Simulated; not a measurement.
## C₂H₅BN (charge +1): single-point calculation

C₂H₅BN, charge +1, computed with RKS r2SCAN-D4/def2-TZVPP.

The geometry comes from this level: PBE0-D4/def2-TZVP.

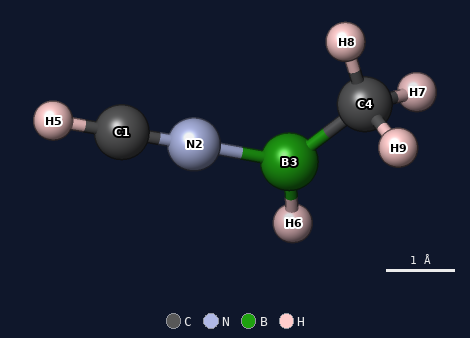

**Figure 1.** The structure as given in the input (ball-and-stick view, seen at a tilt; atoms are numbered from 1 in the order of the input).

## Input
```yaml
crystal:
  periodic: [false, false, false]
  atoms:
    - {symbol: C, position_ang: [-1.765231, 0.130329, 1.791523]}
    - {symbol: N, position_ang: [-0.761614, 0.226925, 1.264984]}
    - {symbol: B, position_ang: [0.587069, 0.349190, 0.592300]}
    - {symbol: C, position_ang: [0.657115, 0.272323, -0.922619]}
    - {symbol: H, position_ang: [-2.717627, 0.038897, 2.291522]}
    - {symbol: H, position_ang: [1.452342, 0.539570, 1.380267]}
    - {symbol: H, position_ang: [1.576464, -0.222286, -1.248707]}
    - {symbol: H, position_ang: [-0.211268, -0.134918, -1.438299]}
    - {symbol: H, position_ang: [0.783767, 1.320590, -1.253020]}
basis:
  gaussian: {orbitals: def2-TZVPP}
total_charge: 1
hamiltonian: {xc: r2scan, dispersion: d4}
```

Command:
```bash
dft run in.yaml --threads 2 --pin off --events-out ev --progress --plain --max-ram 4352MiB
```

## Output
```
Functional definition: r2SCAN
  name "r2SCAN"
  cite "Furness, Kaplan, Ning, Perdew & Sun, J. Phys. Chem. Lett. 11, 8208 (2020) doi:10.1021/acs.jpclett.0c02405"
  cite "Furness, Kaplan, Ning, Perdew & Sun, J. Phys. Chem. Lett. 11, 9248 (2020) doi:10.1021/acs.jpclett.0c03077"
  parent r2scan
  parameter k0 = 0.174
  parameter k1 = 0.065
  parameter a1 = 4.9479
  exchange = r2scan_x(k0 = k0, k1 = k1, a1 = a1)
  correlation = r2scan_c
979 factors; their error is unknown
mean field evaluation 1: about -4295.4981 eV, gradient 9.1e1 eV
mean field evaluation 2: about -4261.6189 eV, gradient 1.4e2 eV
mean field evaluation 4: about -4312.2743 eV, gradient 1.1e1 eV
mean field evaluation 8: about -4312.5392 eV, gradient 2.5e-1 eV
mean field evaluation 16: about -4312.5175 eV, gradient 1.4e-4 eV
mean field -4312.51752472 eV, -158.4820959039 hartree, gradient 1.1e-5 eV, S^2 0.000000; 0 other end points of the search recorded, 0 dependent functions left out
reference -4312.51753658 eV, -158.4820963401 hartree; 14, 14 occupied and 180, 180 virtual orbitals, 979 factors
Total energy: -4312.54367638 eV, -158.4830569600 hartree
```

## Summary

```tsv
quantity	value
outcome	converged
total energy	−4312.5437 eV
mean-field energy	−4312.5175 eV
dispersion energy	−0.0261 eV
SCF solution under orbital rotations	stable
hardware	2 threads of Intel Xeon @ 2.50GHz, 11 GiB of memory available, shared host
wall time	4 s (CPU time 7.4 s)
peak memory	0.22 GiB
```
